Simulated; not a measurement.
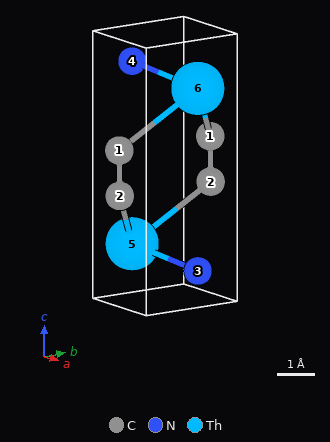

Fig. 1: The input geometry (ball-and-stick view of the reduced cell, seen slightly off an axis; atoms are numbered from 1 in the order of the input).

Geometry relaxation, with input and output: ThCN (part 1 of 2)

The run: geometry relaxation of ThCN (C2/m, 6 atoms in the cell). Method and program: DFT PBE, scalar-relativistic, plane waves, PAW, no spin polarisation.

The structure derives from a Materials Project entry. It belongs to a series of runs on one base structure; here: volume 17.117 Å³/atom. Figures and captions count atoms from 1; the log counts them from 0 in places.

The input
```yaml
crystal:
  lattice:
    - [3.463979877, -2.0005129293, 0.1158792078]
    - [3.463979877, 2.0005129293, 0.1158792078]
    - [-0.2619177767, 0.0, 7.4012843627]
  atoms:
    - { symbol: C, position: [0.500817003, 0.500817003, 0.4149714063] }
    - { symbol: C, position: [0.499182997, 0.499182997, 0.5850285937] }
    - { symbol: "N", position: [0.1663840994, 0.1663840994, 0.8793439435] }
    - { symbol: "N", position: [0.8336159006, 0.8336159006, 0.1206560565] }
    - { symbol: Th, position: [0.8329802324, 0.8329802324, 0.8030420973] }
    - { symbol: Th, position: [0.1670197676, 0.1670197676, 0.1969579027] }
basis:
  ecutwfc: 420
  ecutrho_ratio: 4
kpoints:
  mp_grid: { grid: [6, 6, 4] }
hamiltonian:
  xc: pbe
scf:
  occupations: { method: gaussian, width: 0.05 }
output:
  forces: true
  stress: true
  eigenvalues: true
relax:
  f_tol: 0.01
  max_steps: 40
  cell: { stress_tol: 0.1, fix: [volume] }
```

Run on 8 threads of Arm Neoverse V1, 24 GiB of memory available, shared host.

Command:
```bash
dft run input.yaml --threads 8 --pin off --max-ram 12288MiB --backend cpu --events-out ev --progress --plain --runs-dir out
```

Log
```
Engine: dft, aarch64-unknown-linux-gnu
Pseudopotentials: kind: paw
Pseudopotential: C, paw, valence charge 4, recommended cutoff 420 eV (normal), C.paw
Pseudopotential: N, paw, valence charge 5, recommended cutoff 420 eV (normal), N.paw
Pseudopotential: Th, paw, valence charge 12, recommended cutoff 420 eV (normal), Th.paw
Functional definition: PBE
  parameter kappa = 0.804
  parameter beta = 0.06672455060314922
  exchange = pbe_x(kappa = kappa, mu = beta*pi^2/3)
  correlation = pbe_c(beta = beta)
Crystal: 6 atoms, lattice volume = 102.699 Å³
Basis set: ecut = 420 eV, 2037 PW (Γ), exchange–correlation on 54×54×100 points (8 copies of the dense FFT grid, shifted against one another)
Bands: 27, of which v1, the nominal top of the filled ones, is band 21 counted from 1 (20 counted from 0)
Symmetry: 4 space group operations
Space group: C2/m (ITA 12), of the structure as read, at distance tolerance 4.7e-5 Å
k-points: 47 of 144
Non-local potential: C, projectors of the file, l = 0: 2, l = 1: 2, l = 2: 1
Non-local potential: N, projectors of the file, l = 0: 2, l = 1: 2, l = 2: 1
Non-local potential: Th, projectors of the file, l = 0: 3, l = 1: 2, l = 2: 2, l = 3: 3
PAW form: soft (Blöchl's): semilocal exchange-correlation on the pseudo side does not see the compensation charge
PAW one-centre angular grid: C, 110 points (default); XC on 64 Gauss nodes
PAW one-centre angular grid: N, 110 points (default); XC on 64 Gauss nodes
PAW one-centre angular grid: Th, 590 points (default); XC on 64 Gauss nodes
Initial density: superposition of atomic densities (neutral atoms: chi_scale 0, normalization atom), corrected by the library's trained network
Initial wavefunctions: pseudopotential atomic-orbital guess
Functional: x = pbe(κ = 0.804, μ = 0.2195149727645171), c = pbe(β = 0.06672455060314922)
SCF iter   1: F=—  HF=-27742.812691 eV  |F-HF|=—  |Δ(HF+E_count)|=         —  Δρ=5.03e-3  dr2=2.35e-2  ethr=1.77e-3  ⟨swp⟩=5.3  Hψ=6029  notcnv=0
preconditioner: auto → Resta (q_TF=auto, 2.351 Å⁻¹)  ε∞=4.9  [insulator: Δε(μ)=2.055 eV  Ē_g=11.440 eV  σ=0.050 eV  W_gap=1.00  n_scr=22 (ndim 8)  ℏωp=22.6 eV  f_vac=0.003  D(μ)=0.00/eV (n_scr^D=0)  ε∞_Penn≈4.9]
SCF iter   2: F=—  HF=-27742.815553 eV  |F-HF|=—  |Δ(HF+E_count)|=   2.86e-3  Δρ=2.60e-3  dr2=3.62e-3  ethr=5.59e-5  ⟨swp⟩=2.0  Hψ=2426  notcnv=0  defer=75
SCF iter   3: F=—  HF=-27742.817472 eV  |F-HF|=—  |Δ(HF+E_count)|=   1.92e-3  Δρ=1.26e-3  dr2=1.01e-3  ethr=8.63e-6  ⟨swp⟩=2.0  Hψ=1641  notcnv=0  defer=75
SCF iter   4: F=—  HF=-27742.818486 eV  |F-HF|=—  |Δ(HF+E_count)|=   1.01e-3  Δρ=2.40e-4  dr2=5.72e-5  ethr=2.41e-6  ⟨swp⟩=2.9  Hψ=2050  notcnv=0  defer=75
SCF iter   5: F=—  HF=-27742.818542 eV  |F-HF|=—  |Δ(HF+E_count)|=   5.58e-5  Δρ=7.28e-5  dr2=8.75e-6  ethr=1.36e-7  ⟨swp⟩=2.1  Hψ=1719  notcnv=0  defer=75
SCF iter   6: F=—  HF=-27742.818552 eV  |F-HF|=—  |Δ(HF+E_count)|=   1.02e-5  Δρ=1.91e-5  dr2=4.86e-7  ethr=2.08e-8  ⟨swp⟩=2.1  Hψ=1811  notcnv=0  defer=75
SCF iter   7: F=-27742.818553 eV  HF=-27742.818553 eV  |F-HF|=1.46e-8  |Δ(HF+E_count)|=   4.77e-7  Δρ=4.13e-6  dr2=2.37e-8  ethr=2.38e-10  ⟨swp⟩=12.9  Hψ=6670  notcnv=0
SCF 1 converged in 7 iterations: F = -27742.818553 eV  dr2 = 2.37e-8
  greatest PAW one-centre occupation: 0.979 electrons in one spin orbital (limit 2), on the Th atom at site 5 (counted from 0), in its partial waves of l = 0
relax step   1: F+E_penalty+E_count = -27742.81855287 eV  Δ(F+E_penalty+E_count) = +0.000e0 eV  max|allowed force component| = 1.029e-1 eV/Å  Δτ_max = 0.0000 Å  P = +0.531 GPa  Ω = 102.699 Å³  fix = [volume]  reactions: volume +0.531 GPa  (7 SCF iters, dr2 threshold 1.00e-7 eV, accepted)
Basis set: ecut = 420 eV, 2025 PW (Γ), exchange–correlation on 54×54×100 points (8 copies of the dense FFT grid, shifted against one another)
Initial density: handed on by an earlier stage of this run
Initial wavefunctions: those handed on with the density
iter 1 solved again at ethr=5.75e-6 eV; its pass at ethr=3.10e-3 eV (dr2=2.42e-3 eV) is discarded
SCF iter   1: F=—  HF=-27742.817249 eV  |F-HF|=—  |Δ(HF+E_count)|=         —  Δρ=1.38e-3  dr2=2.32e-3  ethr=5.75e-6  ⟨swp⟩=2.0  Hψ=7691  notcnv=0
preconditioner: auto → Resta (q_TF=auto, 2.351 Å⁻¹)  ε∞=4.9  [insulator: Δε(μ)=1.937 eV  Ē_g=11.387 eV  σ=0.050 eV  W_gap=1.00  n_scr=22 (ndim 8)  ℏωp=22.6 eV  f_vac=0.004  D(μ)=0.00/eV (n_scr^D=0)  ε∞_Penn≈4.9]
SCF iter   2: F=—  HF=-27742.816863 eV  |F-HF|=—  |Δ(HF+E_count)|=   3.86e-4  Δρ=5.79e-4  dr2=2.95e-4  ethr=5.54e-6  ⟨swp⟩=2.0  Hψ=1833  notcnv=0
SCF iter   3: F=—  HF=-27742.816815 eV  |F-HF|=—  |Δ(HF+E_count)|=   4.81e-5  Δρ=2.88e-4  dr2=7.61e-5  ethr=7.02e-7  ⟨swp⟩=2.1  Hψ=1809  notcnv=0
SCF iter   4: F=—  HF=-27742.816819 eV  |F-HF|=—  |Δ(HF+E_count)|=   3.84e-6  Δρ=6.16e-5  dr2=7.63e-6  ethr=1.81e-7  ⟨swp⟩=2.3  Hψ=1864  notcnv=0
SCF iter   5: F=-27742.816823 eV  HF=-27742.816823 eV  |F-HF|=1.78e-7  |Δ(HF+E_count)|=   3.67e-6  Δρ=1.36e-5  dr2=3.35e-7  ethr=1.43e-9  ⟨swp⟩=7.6  Hψ=7566  notcnv=0
the search or the solves at the SCF's close seem to have found levels that the self-consistency loop had missed (the run counts 1). By its estimate they hold under 1e-12 electrons; where the run keeps them, the occupations were computed again with them
SCF 2 converged in 5 iterations: F = -27742.816823 eV  dr2 = 3.35e-7
relax step   2: F+E_penalty+E_count = -27742.81682290 eV  Δ(F+E_penalty+E_count) = +1.730e-3 eV  max|allowed force component| = 2.209e-1 eV/Å  Δτ_max = 0.0110 Å  P = +0.010 GPa  Ω = 102.699 Å³  energy of the carried Pulay correction = -3.068e-17 eV  fix = [volume]  (5 SCF iters, dr2 threshold 6.00e-7 eV, rejected (line search))
Basis set: ecut = 420 eV, 2029 PW (Γ), exchange–correlation on 54×54×100 points (8 copies of the dense FFT grid, shifted against one another)
iter 1 solved again at ethr=3.21e-6 eV; its pass at ethr=3.10e-3 eV (dr2=1.35e-3 eV) is discarded
SCF iter   1: F=—  HF=-27742.819026 eV  |F-HF|=—  |Δ(HF+E_count)|=         —  Δρ=1.03e-3  dr2=1.30e-3  ethr=3.21e-6  ⟨swp⟩=2.1  Hψ=7620  notcnv=0
preconditioner: auto → Resta (q_TF=auto, 2.351 Å⁻¹)  ε∞=4.9  [insulator: Δε(μ)=2.004 eV  Ē_g=11.408 eV  σ=0.050 eV  W_gap=1.00  n_scr=22 (ndim 8)  ℏωp=22.6 eV  f_vac=0.006  D(μ)=0.00/eV (n_scr^D=0)  ε∞_Penn≈4.9]
SCF iter   2: F=—  HF=-27742.818820 eV  |F-HF|=—  |Δ(HF+E_count)|=   2.06e-4  Δρ=4.29e-4  dr2=1.50e-4  ethr=3.09e-6  ⟨swp⟩=2.0  Hψ=1833  notcnv=0
SCF iter   3: F=—  HF=-27742.818802 eV  |F-HF|=—  |Δ(HF+E_count)|=   1.78e-5  Δρ=2.12e-4  dr2=3.75e-5  ethr=3.57e-7  ⟨swp⟩=2.0  Hψ=1825  notcnv=0
SCF iter   4: F=—  HF=-27742.818790 eV  |F-HF|=—  |Δ(HF+E_count)|=   1.26e-5  Δρ=4.42e-5  dr2=3.59e-6  ethr=8.93e-8  ⟨swp⟩=2.3  Hψ=1937  notcnv=0
SCF iter   5: F=—  HF=-27742.818790 eV  |F-HF|=—  |Δ(HF+E_count)|=   1.77e-7  Δρ=1.08e-5  dr2=2.60e-7  ethr=8.54e-9  ⟨swp⟩=2.1  Hψ=1915  notcnv=0
SCF iter   6: F=—  HF=-27742.818790 eV  |F-HF|=—  |Δ(HF+E_count)|=   1.64e-7  Δρ=3.41e-6  dr2=2.05e-8  ethr=6.19e-10  ⟨swp⟩=2.0  Hψ=2012  notcnv=0
SCF iter   7: F=—  HF=-27742.818790 eV  |F-HF|=—  |Δ(HF+E_count)|=   1.15e-8  Δρ=7.72e-7  dr2=5.43e-10  ethr=4.88e-11  ⟨swp⟩=2.0  Hψ=1953  notcnv=0
SCF iter   8: F=-27742.818790 eV  HF=-27742.818790 eV  |F-HF|=3.27e-11  |Δ(HF+E_count)|=  8.73e-10  Δρ=1.41e-7  dr2=2.06e-11  ethr=1.00e-12  ⟨swp⟩=7.1  Hψ=5852  notcnv=0
SCF 3 converged in 8 iterations: F = -27742.818790 eV  dr2 = 2.06e-11
relax step   3: F+E_penalty+E_count = -27742.81878983 eV  Δ(F+E_penalty+E_count) = -2.370e-4 eV  max|allowed force component| = 1.414e-2 eV/Å  Δτ_max = 0.0026 Å  P = +0.359 GPa  Ω = 102.699 Å³  energy of the carried Pulay correction = +5.707e-15 eV  fix = [volume]  reactions: volume +0.359 GPa  (8 SCF iters, accepted)
iter 1 solved again at ethr=3.53e-9 eV; its pass at ethr=3.10e-3 eV (dr2=1.48e-6 eV) is discarded
SCF iter   1: F=—  HF=-27742.818809 eV  |F-HF|=—  |Δ(HF+E_count)|=         —  Δρ=3.64e-5  dr2=1.62e-6  ethr=3.53e-9  ⟨swp⟩=2.0  Hψ=7588  notcnv=0
preconditioner: auto → Resta (q_TF=auto, 2.351 Å⁻¹)  ε∞=4.9  [insulator: Δε(μ)=1.989 eV  Ē_g=11.403 eV  σ=0.050 eV  W_gap=1.00  n_scr=22 (ndim 8)  ℏωp=22.6 eV  f_vac=0.005  D(μ)=0.00/eV (n_scr^D=0)  ε∞_Penn≈4.9]
SCF iter   2: F=—  HF=-27742.818795 eV  |F-HF|=—  |Δ(HF+E_count)|=   1.44e-5  Δρ=1.43e-5  dr2=2.17e-7  ethr=3.53e-9  ⟨swp⟩=2.0  Hψ=1851  notcnv=0
SCF iter   3: F=—  HF=-27742.818795 eV  |F-HF|=—  |Δ(HF+E_count)|=   6.33e-8  Δρ=4.20e-6  dr2=1.67e-8  ethr=5.17e-10  ⟨swp⟩=2.0  Hψ=1880  notcnv=0
SCF iter   4: F=-27742.818795 eV  HF=-27742.818795 eV  |F-HF|=4.16e-9  |Δ(HF+E_count)|=   1.66e-9  Δρ=2.22e-6  dr2=5.62e-9  ethr=2.98e-11  ⟨swp⟩=5.0  Hψ=4679  notcnv=0
SCF 4 converged in 4 iterations: F = -27742.818795 eV  dr2 = 5.62e-9
relax step   4: F+E_penalty+E_count = -27742.81879496 eV  Δ(F+E_penalty+E_count) = -5.129e-6 eV  max|allowed force component| = 5.566e-3 eV/Å  Δτ_max = 0.0003 Å  P = +0.349 GPa  Ω = 102.699 Å³  energy of the carried Pulay correction = +5.891e-15 eV  fix = [volume]  reactions: volume +0.349 GPa  (4 SCF iters, dr2 threshold 1.25e-8 eV, accepted)
Initial wavefunctions: pseudopotential atomic-orbital guess (no wavefunctions were taken with the density)
iter 1 solved again at ethr=1.65e-8 eV; its pass at ethr=3.10e-3 eV (dr2=6.94e-6 eV) is discarded
SCF iter   1: F=—  HF=-27742.818820 eV  |F-HF|=—  |Δ(HF+E_count)|=         —  Δρ=4.85e-6  dr2=6.68e-9  ethr=1.65e-8  ⟨swp⟩=5.2  Hψ=10814  notcnv=0
SCF iter   2: F=—  HF=-27742.818809 eV  |F-HF|=—  |Δ(HF+E_count)|=   1.19e-5  Δρ=2.03e-6  dr2=8.56e-10  ethr=1.59e-11  ⟨swp⟩=3.5  Hψ=3208  notcnv=0
SCF iter   3: F=—  HF=-27742.818809 eV  |F-HF|=—  |Δ(HF+E_count)|=   2.40e-9  Δρ=1.04e-6  dr2=2.80e-10  ethr=1.00e-12  ⟨swp⟩=10.4  Hψ=6024  notcnv=0
SCF iter   4: F=-27742.818809 eV  HF=-27742.818809 eV  |F-HF|=7.28e-12  |Δ(HF+E_count)|=  8.80e-10  Δρ=1.93e-7  dr2=3.22e-11  ethr=1.00e-12  ⟨swp⟩=4.6  Hψ=4248  notcnv=0
SCF 5 converged in 4 iterations: F = -27742.818809 eV  dr2 = 3.22e-11
relax step   5: F+E_penalty+E_count = -27742.81880850 eV  Δ(F+E_penalty+E_count) = -1.354e-5 eV  max|allowed force component| = 5.584e-3 eV/Å  Δτ_max = 0.0000 Å  P = +0.348 GPa  Ω = 102.699 Å³  fix = [volume]  reactions: volume +0.348 GPa  stress off target by 2.15e-2 GPa on what of the cell is left free  SCF on the basis re-selected at this cell (its energy is not comparable with the rows above)  (4 SCF iters)
```

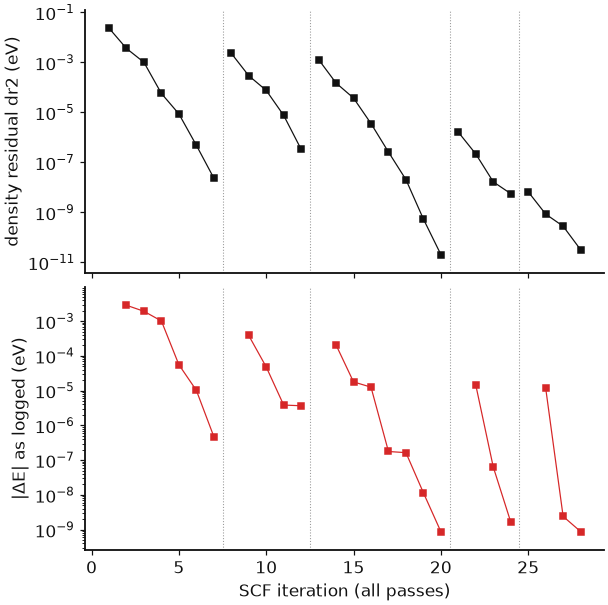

Fig. 2: Convergence of the self-consistent field: density residual dr2 and size of the energy change against the SCF iteration. The dotted lines part the SCF passes of the relaxation: geometry steps, rejected trials and re-solves on a re-selected basis. The 5 passes take 4 to 8 iterations each, 28 in all.

Time and hardware: the PBE fixed-volume relaxation behind this (6 atoms in its input) needed 7 s on 8 threads of Arm Neoverse V1. The machine was shared, and the program was a development build.
